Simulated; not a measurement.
# How the atoms sit in Ba₂NF

Ba₂NF in the trigonal space group R3̄m; a = 3.905 Å and c = 19.427 Å. Cell and atoms were relaxed with LDA.

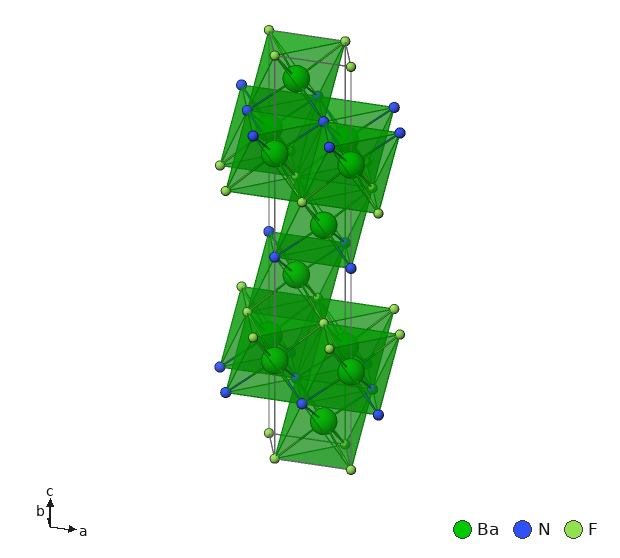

The Ba atoms sit inside the shaded polyhedra. The frame is the conventional cell. Atoms beyond the cell are drawn where they complete the neighbours of those inside.

Each Ba has three N and three F neighbours, three at 2.70 Å and three at 2.85 Å, at the corners of an octahedron. Each N is bound to six Ba. Each F is bound to six Ba. The bonds link all atoms into one three-dimensional net.

The conventional cell holds 3 formula units in 256.6 Å³, which makes a density of 5.97 g/cm³. The structure is taken as given: this run doesn't tell whether it is the form that the compound takes at room conditions.

The run (cell relaxation, LDA, Ba2NF, 4 atoms, k-mesh 9×9×9, cutoff 420 eV) took 37 s on 2 threads of Arm Neoverse V2, shared host.
